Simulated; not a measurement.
**SrCoO3 (Pm-3m): Hubbard U and Hund's J by constrained RPA**

Aim: U, U′ and J for the Co d shell of SrCoO3 (Pm-3m).

Method: non-magnetic LDA, then constrained RPA, plane waves, PAW.

**1. Set-up**

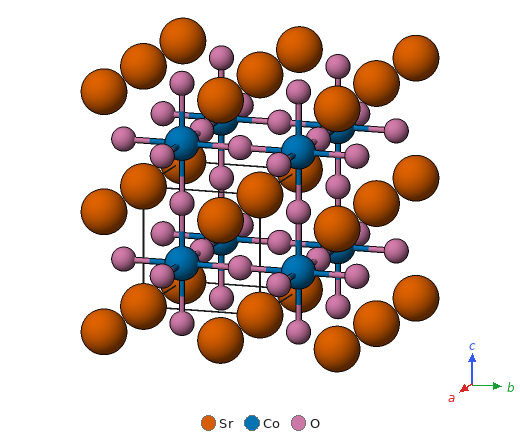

Start, viewed slightly off an axis; strontium orange, cobalt blue, oxygen pink. 2×2×2 cells are drawn. Some periodic images of atoms are drawn too.

As a file:

```cif
data_structure
_symmetry_space_group_name_H-M 'Pm-3m'
_symmetry_Int_Tables_number 221
_cell_length_a 3.8289
_cell_length_b 3.8289
_cell_length_c 3.8289
_cell_angle_alpha 90.000
_cell_angle_beta 90.000
_cell_angle_gamma 90.000
_cell_volume 56.13
loop_
_atom_site_label
_atom_site_type_symbol
_atom_site_symmetry_multiplicity
_atom_site_Wyckoff_symbol
_atom_site_fract_x
_atom_site_fract_y
_atom_site_fract_z
_atom_site_occupancy
Sr1 Sr 1 a 0.00000 0.00000 0.00000 1
Co1 Co 1 b 0.50000 0.50000 0.50000 1
O1 O 3 c 0.00000 0.50000 0.50000 1
```

The cell and positions come from the Crystallography Open Database and are kept as given unless a step says otherwise. The program's search for lower electronic states was switched off, so nothing shows that the state found is the lowest. The default PAW set here is soft_2. Its files were made with PBE.

**2. LDA bands and orbital weights**

This step: DFT, LDA, plane waves, PAW.

The input, input.yaml:

```yaml
crystal:
  lattice:
    - [0.0, 0.0, -3.8289]
    - [0.0, -3.8289, 0.0]
    - [-3.8289, 0.0, 0.0]
  atoms:
    - { symbol: Sr, position: [0.0, 0.0, 0.0] }
    - { symbol: Co, position: [0.5, 0.5, 0.5] }
    - { symbol: O, position: [0.5, 0.5, 0.0] }
    - { symbol: O, position: [0.0, 0.5, 0.5] }
    - { symbol: O, position: [0.5, 0.0, 0.5] }
kpoints:
  mp_grid: { grid: [6, 6, 6] }
  band_path:
    path:
      - [[0.0, 0.0, 0.0], [0.0, 0.5, 0.0], [0.5, 0.5, 0.0], [0.0, 0.0, 0.0], [0.5, 0.5, 0.5], [0.0, 0.5, 0.0]]
      - [[0.5, 0.5, 0.5], [0.5, 0.5, 0.0]]
    npoints: 10
hamiltonian:
  xc: lda
scf:
  occupations: { method: gaussian, width: 0.08 }
  n_extra_bands: 19
  max_iter: 150
  lower_state_search: "off"
output:
  eigenvalues: true
  fatbands: true
  write_density: true
  write_potential: true
  elf: true
  volumetric_format: npy
```

Launch:

```
> dft run input.yaml --threads 4 --pin off --max-ram 9216MiB --backend cpu --events-out ev --progress --plain --runs-dir out
```

Numbers of over 12 decimals in the logs are rounded to 6 here.

Log:

```text
scf.n_extra_bands = 19 over 23 filled bands (N_el = 45.0): the run solves 42 bands
Engine: dft, x86_64-unknown-linux-gnu
Pseudopotentials: kind: paw
Pseudopotential: Sr, paw, valence charge 10, recommended cutoff 420 eV (normal), Sr.paw
Pseudopotential: Co, paw, valence charge 17, recommended cutoff 420 eV (normal), Co.paw
Pseudopotential: O, paw, valence charge 6, recommended cutoff 420 eV (normal), O.paw
Functional definition: SPW92
  exchange = slater_x
  correlation = pw_c
Crystal: 5 atoms, lattice volume = 56.133 Å³
Basis set: ecut = 420 eV, 1045 PW (Γ)
Bands: 42, of which v1, the nominal top of the filled ones, is band 23 counted from 1 (22 counted from 0)
Symmetry: 48 space group operations
Space group: Pm-3m (ITA 221), of the structure as read, at distance tolerance 3.8e-5 Å
k-points: 20 of 216
Non-local potential: Sr, projectors of the file, l = 0: 3, l = 1: 2, l = 2: 2
Non-local potential: Co, projectors of the file, l = 0: 3, l = 1: 2, l = 2: 3, l = 3: 1
Non-local potential: O, projectors of the file, l = 0: 2, l = 1: 2, l = 2: 1
PAW form: soft (Blöchl's): semilocal exchange-correlation on the pseudo side does not see the compensation charge
PAW frozen core: Sr, regenerated for the run's functional, and the local potential with it (the file was generated under x = pbe(κ = 0.804, μ = 0.219515), c = pbe(β = 0.066725))
PAW frozen core: Co, regenerated for the run's functional, and the local potential with it (the file was generated under x = pbe(κ = 0.804, μ = 0.219515), c = pbe(β = 0.066725))
PAW frozen core: O, regenerated for the run's functional, and the local potential with it (the file was generated under x = pbe(κ = 0.804, μ = 0.219515), c = pbe(β = 0.066725))
PAW one-centre angular grid: Sr, 110 points (default); XC on 64 Gauss nodes
PAW one-centre angular grid: Co, 590 points (default); XC on 64 Gauss nodes
PAW one-centre angular grid: O, 110 points (default); XC on 64 Gauss nodes
Initial density: superposition of atomic densities (neutral atoms: chi_scale 0, normalization atom), corrected by the library's trained network
Initial wavefunctions: pseudopotential atomic-orbital guess
Functional: x = slater, c = lda
SCF iter   1: F=—  HF=-10174.020784 eV  |F-HF|=—  |Δ(HF+E_count)|=         —  Δρ=3.25e-2  dr2=5.59e-1  ethr=1.77e-3  ⟨swp⟩=7.4  Hψ=4126  notcnv=0  defer=177
preconditioner: auto → Kerker (q_TF=auto, 2.630 Å⁻¹)  [metal: Δε(μ)=0.017 eV  Ē_g=19.759 eV  σ=0.080 eV  W_gap=0.12  n_scr=18 (ndim 8)  ℏωp=29.3 eV  f_vac=0.000  D(μ)=11.56/eV (n_scr^D=202)]
SCF iter   2: F=—  HF=-10173.979793 eV  |F-HF|=—  |Δ(HF+E_count)|=   4.10e-2  Δρ=2.03e-2  dr2=2.24e-1  ethr=1.24e-3  ⟨swp⟩=1.9  Hψ=1030  notcnv=0  defer=207
SCF iter   3: F=—  HF=-10173.955553 eV  |F-HF|=—  |Δ(HF+E_count)|=   2.42e-2  Δρ=2.35e-3  dr2=1.93e-3  ethr=4.98e-4  ⟨swp⟩=1.9  Hψ=799  notcnv=0  defer=216
SCF iter   4: F=—  HF=-10173.955315 eV  |F-HF|=—  |Δ(HF+E_count)|=   2.37e-4  Δρ=4.72e-4  dr2=9.66e-5  ethr=4.30e-6  ⟨swp⟩=2.0  Hψ=882  notcnv=0  defer=216
SCF iter   5: F=—  HF=-10173.955286 eV  |F-HF|=—  |Δ(HF+E_count)|=   2.90e-5  Δρ=1.86e-4  dr2=1.67e-5  ethr=2.15e-7  ⟨swp⟩=2.0  Hψ=1040  notcnv=0  defer=216
SCF iter   6: F=—  HF=-10173.955285 eV  |F-HF|=—  |Δ(HF+E_count)|=   1.05e-6  Δρ=8.55e-5  dr2=4.62e-6  ethr=3.72e-8  ⟨swp⟩=2.6  Hψ=1011  notcnv=0  defer=216
SCF iter   7: F=—  HF=-10173.955285 eV  |F-HF|=—  |Δ(HF+E_count)|=   6.33e-7  Δρ=2.77e-5  dr2=8.19e-7  ethr=1.03e-8  ⟨swp⟩=1.0  Hψ=624  notcnv=0  defer=216
SCF iter   8: F=-10173.955284 eV  HF=-10173.955284 eV  |F-HF|=4.26e-8  |Δ(HF+E_count)|=   2.81e-7  Δρ=6.61e-6  dr2=4.97e-8  ethr=2.22e-10  ⟨swp⟩=9.9  Hψ=4321  notcnv=0
SCF 1 converged in 8 iterations: F = -10173.955284 eV  dr2 = 4.97e-8
  greatest PAW one-centre occupation: 1.001 electrons in one spin orbital (limit 2), on the Co atom at site 1 (counted from 0), in its partial waves of l = 0
NSCF: frozen V_eff on 62 k-points
SCF converged after 8 iterations
Free energy (F): -10173.955284 eV
Harris-Foulkes:  -10173.955284 eV  (|F-HF|=4.26e-8)
Internal energy: -10173.922015 eV  (E = F + TS)
E sigma→0 (E₀):  -10173.938650 eV
Entropy (-TS):   -0.033269 eV (-6.654 meV/atom)
Fermi energy:    9.931446 eV
--- Per-component energies (eV) ---
  E_band       = -407.335284
  E_kinetic    = 1212.439135
  E_local      = -5369.553449  (includes V_loc(G=0)·N_el)
  E_nonlocal   = 809.054006
  E_hartree    = 2105.485618
  E_xc         = -545.523136
  E_vxc        = -644.570619  (∫ρ·V_xc dr)
  E_paw        = -4481.194402  (= ΣΔE_a)
  E_vpaw       = -625.694168  (= ΣTr[D̂ρ^β])
  E_aug_tail   = 0.007268  (compensation charges beyond the density's cutoff)
  E_ewald      = -3905.640205
  E_core_change = 1.003150  (= ΣΔE_core)
  E_smearing   = -0.033269  (= −TS)
  E_closure    = 0.000000  (closes the sum)
  Σ components = -10173.955284   (vs F -10173.955284, Δ=0.00e0)
--- Band table (eV; the first three rows and the last of 20) ---
  k-point 0: bands = [... 19 lower, 8.5179, 9.1545, 9.1545, 9.2149, 9.2149, 9.2149, 15.3770, 15.3770, ... 15 higher]
  k-point 1: bands = [... 19 lower, 8.8020, 8.8020, 9.1580, 9.4336, 9.4336, 10.2332, 15.8517, 15.8704, ... 15 higher]
  k-point 2: bands = [... 19 lower, 8.7397, 8.7397, 9.1617, 9.9225, 9.9225, 11.0588, 16.8575, 16.9545, ... 15 higher]
  k-point 19: bands = [... 19 lower, 9.7109, 10.1795, 10.1795, 10.1795, 13.3810, 13.3810, 17.0925, 17.0925, ... 15 higher]
```

Elapsed: 2.3 s, on 4 threads of Intel Xeon Platinum 8259CL at 2.50GHz (Skylake/Cascade Lake), shared host; peak memory 0.44 GiB.

The column dr2 measures how far the density is from self-consistency, as an energy; F and HF (Harris–Foulkes) agree once it is small.

The electronic bands at the labelled points (eV, zero at the Fermi level):

| point | band 19 | band 20 | band 21 | band 22 | band 23 | band 24 | band 25 | band 26 |
| --- | --- | --- | --- | --- | --- | --- | --- | --- |
| Γ | -1.41 | -1.41 | -0.78 | -0.78 | -0.72 | -0.72 | -0.72 | 5.45 |
| X | -1.77 | -1.25 | -1.25 | -0.77 | 0.20 | 0.20 | 1.43 | 7.44 |
| M | -1.80 | -0.31 | -0.08 | 0.01 | 0.01 | 0.16 | 3.44 | 8.23 |
| Γ | -1.41 | -1.41 | -0.78 | -0.78 | -0.72 | -0.72 | -0.72 | 5.45 |
| R | -0.22 | -0.22 | 0.25 | 0.25 | 0.25 | 3.45 | 3.45 | 7.16 |
| X | -1.77 | -1.25 | -1.25 | -0.77 | 0.20 | 0.20 | 1.43 | 7.44 |
| jump to R | -0.22 | -0.22 | 0.25 | 0.25 | 0.25 | 3.45 | 3.45 | 7.16 |
| M | -1.80 | -0.31 | -0.08 | 0.01 | 0.01 | 0.16 | 3.44 | 8.23 |

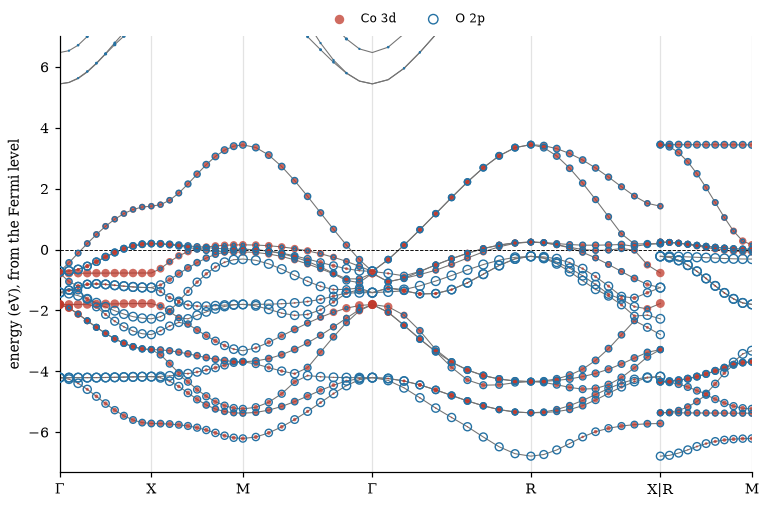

Electronic bands along the path; dots are coloured as in the legend, and their area grows with the weight.

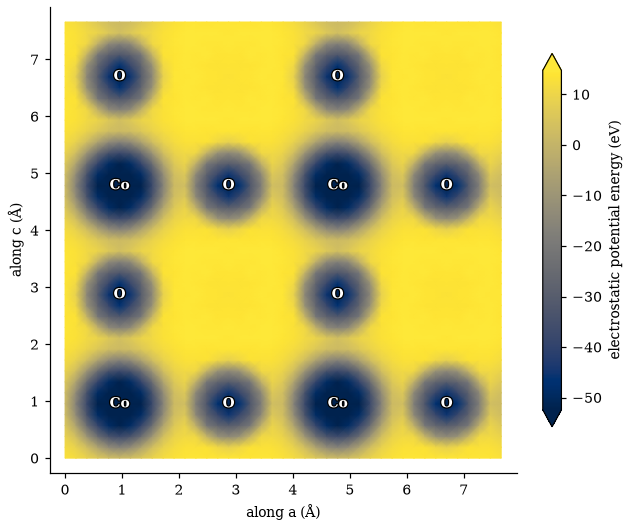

Electrostatic potential energy in the ac plane at fractional y = 0.500, with atoms of Co and O within 0.2 Å of it. With pseudopotentials it is smooth inside the atoms' cores, unlike the true potential. The map starts off the cell's origin, so that atoms lie inside it.

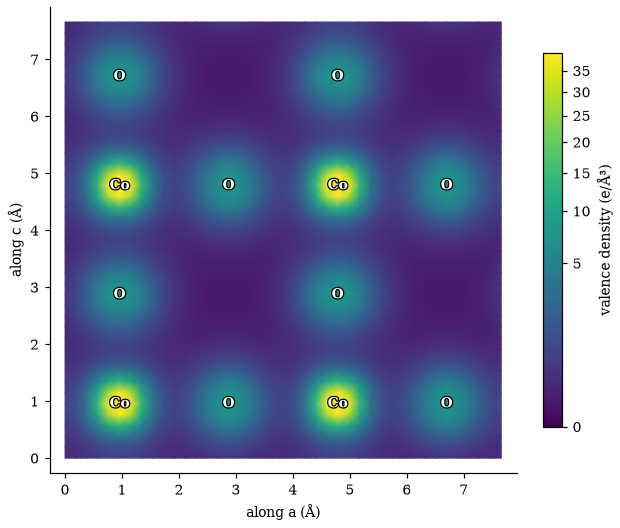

Valence density in the ac plane at fractional y = 0.500, with atoms of Co and O within 0.2 Å of it. It is the smooth field of the valence electrons, not physical close to the nuclei. The map starts off the cell's origin, so that atoms lie inside it. The colour scale is stretched toward low values.

**3. Constrained RPA: Co d + anion p, bands v12 to c2, 4×4×4 mesh, medium accuracy**

Constrained RPA screens the interaction with every transition except those inside the target bands, which a later many-body model would treat itself.

This step: constrained RPA on LDA, plane waves, PAW.

input.yaml, the sections that differ from step 2:

```yaml
kpoints:
  mp_grid: { grid: [6, 6, 6] }
output:
  crpa:
    kmesh: [4, 4, 4]
    target_bands: [v12, c2]
    projections: [{ species: Co, l: d, shell: 3 }, { species: O, l: p, shell: 2 }]
  local_orbitals:
    kmesh: [8, 8, 8]
    orbitals: [{ species: Co, l: d, shell: 3 }, { species: O, l: p, shell: 2 }]
    window: { bands: [v12, c2] }
    seedname: lo
# crystal, hamiltonian, scf: as in step 2
```

Log:

```text
[...]
Crystal: 5 atoms, lattice volume = 56.133 Å³
Basis set: ecut = 420 eV, 1045 PW (Γ)
Bands: 42, of which v1, the nominal top of the filled ones, is band 23 counted from 1 (22 counted from 0)
[... 1 set-up line as in the run before ...]
[...]
k-points: 20 of 216
[...]
SCF iter   1: F=—  HF=-10174.020783 eV  |F-HF|=—  |Δ(HF+E_count)|=         —  Δρ=3.25e-2  dr2=5.59e-1  ethr=1.77e-3  ⟨swp⟩=7.4  Hψ=4126  notcnv=0  defer=177
[...]
SCF iter   8: F=-10173.955284 eV  HF=-10173.955284 eV  |F-HF|=4.26e-8  |Δ(HF+E_count)|=   2.81e-7  Δρ=6.61e-6  dr2=4.97e-8  ethr=2.22e-10  ⟨swp⟩=9.9  Hψ=4302  notcnv=0
SCF 1 converged in 8 iterations: F = -10173.955284 eV  dr2 = 4.97e-8
[...]
NSCF: frozen V_eff on 38 k-points
[...]
cRPA screening: q 1/64
cRPA screening: q 2/64
cRPA screening: q 8/64 (q-point 3)
cRPA screening: q 11/64 (q-point 6)
cRPA screening: q 17/64 (q-point 7)
cRPA screening: q 29/64 (q-point 8)
cRPA screening: q 35/64 (q-point 11)
cRPA screening: q 38/64 (q-point 22)
cRPA screening: q 40/64 (q-point 23)
cRPA screening: q 46/64 (q-point 24)
cRPA screening: q 52/64 (q-point 27)
cRPA screening: q 58/64 (q-point 28)
cRPA screening: q 64/64 (q-point 43)
SCF converged after 8 iterations
Free energy (F): -10173.955284 eV
[...]
Internal energy: -10173.922015 eV  (E = F + TS)
E sigma→0 (E₀):  -10173.938650 eV
Entropy (-TS):   -0.033269 eV (-6.654 meV/atom)
Fermi energy:    9.931446 eV
[...]
--- Band table (eV; the first three rows and the last of 20) ---
  k-point 0: bands = [... 19 lower, 8.5179, 9.1545, 9.1545, 9.2149, 9.2149, 9.2149, 15.3770, 15.3770, ... 15 higher]
  k-point 1: bands = [... 19 lower, 8.8020, 8.8020, 9.1580, 9.4336, 9.4336, 10.2332, 15.8517, 15.8704, ... 15 higher]
  k-point 2: bands = [... 19 lower, 8.7397, 8.7397, 9.1617, 9.9225, 9.9225, 11.0588, 16.8575, 16.9545, ... 15 higher]
  k-point 19: bands = [... 19 lower, 9.7109, 10.1795, 10.1795, 10.1795, 13.3810, 13.3810, 17.0925, 17.0925, ... 15 higher]
--- cRPA (band scheme, projected local orbitals): target bands 12..25 (1-based), 14 Wannier function(s), 4×4×4 mesh, 50 bands' worth read of 55 solved, ecut_chi 136.0 eV, v(q+G=0) probe_charge, pair densities all_electron ---
  bands read: the sum over 50 bands ends inside a degenerate multiplet in 1 slot, whose members it reads at an even weight; the widest, k=42: bands 49 to 51 (counted from 1) at 2/3 each
  χ-basis size per q: N_G = 196..216
  window electrons = 23.0000, filled by tetrahedron_uncorrected; constrained ε̄⁻¹(q = 0, 0) head = 0.359168; min gauge Gram eig = 0.7678
  Kanamori averages over each shell's own Wannier functions (sites counted from 0, functions from 1):
  Each shell's averages of U are screened by what lies outside the whole window alone: parameters of one model of all the shells.
    Site 1, 3D, 5 of 5 d orbitals (Wannier functions 1, 2, 3, 4, 5; wannier90's mr 1, 2, 3, 4, 5):
      screened: U = 11.4174 eV, U' = 9.8711 eV, J = 0.7786 eV
      screened, to within: U = 2.3e-2 eV, U' = 2.3e-2 eV, J = 1.2e-3 eV
      bare: V = 26.0135 eV, V' = 24.1644 eV, J = 0.9174 eV
    Site 2, 2P, 3 of 3 p orbitals (Wannier functions 6, 7, 8; wannier90's mr 1, 2, 3):
      screened: U = 7.7213 eV, U' = 6.2864 eV, J = 0.7116 eV
      screened, to within: U = 1.1e-2 eV, U' = 1.1e-2 eV, J = 9.6e-4 eV
      bare: V = 18.9741 eV, V' = 17.1491 eV, J = 0.9043 eV
    Site 3, 2P, 3 of 3 p orbitals (Wannier functions 9, 10, 11; wannier90's mr 1, 2, 3):
      screened: U = 7.7213 eV, U' = 6.2864 eV, J = 0.7116 eV
      screened, to within: U = 1.1e-2 eV, U' = 1.1e-2 eV, J = 9.6e-4 eV
      bare: V = 18.9741 eV, V' = 17.1491 eV, J = 0.9043 eV
    Site 4, 2P, 3 of 3 p orbitals (Wannier functions 12, 13, 14; wannier90's mr 1, 2, 3):
      screened: U = 7.7213 eV, U' = 6.2864 eV, J = 0.7116 eV
      screened, to within: U = 1.1e-2 eV, U' = 1.1e-2 eV, J = 9.6e-4 eV
      bare: V = 18.9741 eV, V' = 17.1491 eV, J = 0.9043 eV
  Hermiticity witness max|P − P†| over intra, direct and exchange elements: 1.78e-14 eV (screened), 7.11e-15 eV (bare)
  Reality witness max|Im| over intra, direct and exchange elements: 3.48e-8 eV (screened), 1.49e-8 eV (bare)
```

The job ended after 2.4 min (4 threads; peak memory 0.76 GiB; 8.9 min of CPU time).

This step gave:

- U: 11.42 eV
- U prime (inter-orbital): 9.871 eV
- J: 0.7786 eV
- bare V: 26.01 eV
- bare J: 0.9174 eV
- stated bound on U: 0.02299 eV
- U over bare V: 0.4389
- electrons in the window: 23.00
- head of the constrained inverse dielectric matrix: 0.3592
- least eigenvalue of the projection's overlap: 0.7678
- target functions: 14
- bands in the sums: 50
- r.m.s. miss of the model bands: 1.41e-4 eV
- width of the target bands: 10.24 eV
- weight of the projected orbitals in the window: 0.9566

On the Co d shell, screening brings the on-site interaction from 26.0 eV down to U = 11.42 eV.

Kanamori averages over each shell's functions. Crpa shells, by row:

| site | element | shell | orbitals | U (eV) | U' (eV) | J (eV) | bare V (eV) | bare V' (eV) | bare J (eV) | bound on U (eV) |
| --- | --- | --- | --- | --- | --- | --- | --- | --- | --- | --- |
| 2 | Co | 3D | 5 | 11.42 | 9.871 | 0.7786 | 26.01 | 24.16 | 0.9174 | 0.02299 |
| 3 | O | 2P | 3 | 7.721 | 6.286 | 0.7116 | 18.97 | 17.15 | 0.9043 | 0.01073 |
| 4 | O | 2P | 3 | 7.721 | 6.286 | 0.7116 | 18.97 | 17.15 | 0.9043 | 0.01073 |
| 5 | O | 2P | 3 | 7.721 | 6.286 | 0.7116 | 18.97 | 17.15 | 0.9043 | 0.01073 |

Projected local orbitals of the target window. The electronic bands at the labelled points (eV, zero at the Fermi level; # counts the bands kept):

| point | #8 | #9 | #10 | #11 | #12 | #13 | #14 |
| --- | --- | --- | --- | --- | --- | --- | --- |
| Γ | -1.41 | -1.41 | -0.78 | -0.78 | -0.72 | -0.72 | -0.72 |
| X | -1.77 | -1.25 | -1.25 | -0.77 | 0.20 | 0.20 | 1.43 |
| M | -1.80 | -0.31 | -0.08 | 0.01 | 0.01 | 0.16 | 3.44 |
| Γ | -1.41 | -1.41 | -0.78 | -0.78 | -0.72 | -0.72 | -0.72 |
| R | -0.22 | -0.22 | 0.25 | 0.25 | 0.25 | 3.45 | 3.45 |
| X | -1.77 | -1.25 | -1.25 | -0.77 | 0.20 | 0.20 | 1.43 |
| jump to R | -0.22 | -0.22 | 0.25 | 0.25 | 0.25 | 3.45 | 3.45 |
| M | -1.80 | -0.31 | -0.08 | 0.01 | 0.01 | 0.16 | 3.44 |

The same for Kohn-Sham, solved directly:

| point | #8 | #9 | #10 | #11 | #12 | #13 | #14 |
| --- | --- | --- | --- | --- | --- | --- | --- |
| Γ | -1.41 | -1.41 | -0.78 | -0.78 | -0.72 | -0.72 | -0.72 |
| X | -1.77 | -1.25 | -1.25 | -0.77 | 0.20 | 0.20 | 1.43 |
| M | -1.80 | -0.31 | -0.08 | 0.01 | 0.01 | 0.16 | 3.44 |
| Γ | -1.41 | -1.41 | -0.78 | -0.78 | -0.72 | -0.72 | -0.72 |
| R | -0.22 | -0.22 | 0.25 | 0.25 | 0.25 | 3.45 | 3.45 |
| X | -1.77 | -1.25 | -1.25 | -0.77 | 0.20 | 0.20 | 1.43 |
| R | -0.22 | -0.22 | 0.25 | 0.25 | 0.25 | 3.45 | 3.45 |
| M | -1.80 | -0.31 | -0.08 | 0.01 | 0.01 | 0.16 | 3.44 |

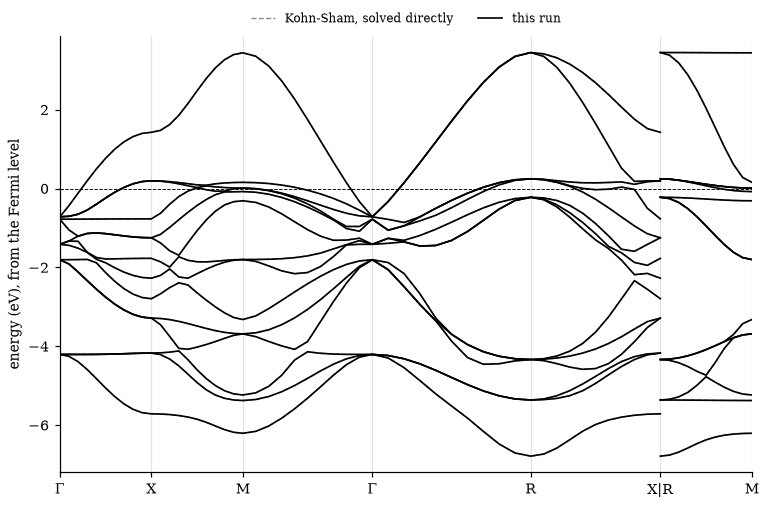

Electronic bands along the path; dashed: Kohn-Sham, solved directly.

Onsite levels, by row:

| orbital | level less Fermi level (eV) |
| --- | --- |
| Co2 dz2 | -1.166 |
| Co2 dxz | -1.653 |
| Co2 dyz | -1.653 |
| Co2 dx2-y2 | -1.166 |
| Co2 dxy | -1.653 |
| O3 pz | -1.899 |
| O3 px | -2.947 |
| O3 py | -1.899 |
| O4 pz | -2.947 |
| O4 px | -1.899 |
| O4 py | -1.899 |
| O5 pz | -1.899 |
| O5 px | -1.899 |
| O5 py | -2.947 |

Largest distinct elements between sites. Hoppings, by row:

| from | to | cell | distance (Å) | t (eV) |
| --- | --- | --- | --- | --- |
| Co2 dz2 | O4 pz | 0 0 0 | 1.914 | 1.775 |
| O5 py | Co2 dx2-y2 | 0 0 0 | 1.914 | -1.537 |
| Co2 dz2 | O3 px | 0 0 1 | 1.914 | 0.8874 |
| Co2 dyz | O5 pz | 0 0 0 | 1.914 | -0.8445 |
| O5 py | O3 px | 0 0 0 | 2.707 | -0.5394 |
| O3 pz | O4 px | 1 0 0 | 2.707 | 0.3559 |
| O3 px | O4 px | 0 0 0 | 2.707 | 0.3209 |
| Co2 dz2 | Co2 dz2 | 1 0 0 | 3.829 | 0.1269 |
| O3 px | O3 px | 0 0 -1 | 3.829 | -0.1163 |
| Co2 dx2-y2 | Co2 dx2-y2 | 0 1 0 | 3.829 | 0.095 |
| O4 py | O4 py | 1 0 0 | 3.829 | -0.082 |
| O3 pz | O3 pz | 1 -1 0 | 5.415 | 0.0785 |

**4. Results**

```json
{"Co d + anion p": "U 11.42 eV, U′ 9.87 eV, J 0.78 eV, bare V 26.0 eV", "method": "constrained RPA on non-magnetic LDA, 4×4×4 mesh, static; search for lower states off"}
```

What this shows: For Co d + anion p, screening cuts the on-site interaction from 26.01 eV to 11.42 eV (44 %), while J goes only from 0.92 eV to 0.78 eV: the monopole is screened far more than the multipoles. U − 2J differs from U′ by −0.01 eV, so the Kanamori relation holds well. The parent state is non-magnetic and the interaction static (zero frequency); U depends on the window and the orbitals, so it belongs to this model alone. The bands cross the Fermi level under this constraint, which need not be the crystal's state: magnetic order, correlation or a lattice distortion may open a gap. A window that holds the anion p bands defines a model with explicit ligands; its U belongs to that model and is not the U of DFT+U.

[Paths, hosts, dates, memory and timing lines, banners, echoed tables and standing remarks are left out of the program output.]

[Logs are printed without paths, hosts, clocks, repeated set-up lines and the standing remarks that a program may print on its own settings, such as how far it seeks lower states.]

[Runs of the session that timed out or met a known fault of the program may be left out.]

[Hosts, paths, dates, database ids (printed as entryN), source tags and the programs' standing remarks are cut or masked in the printed files.]
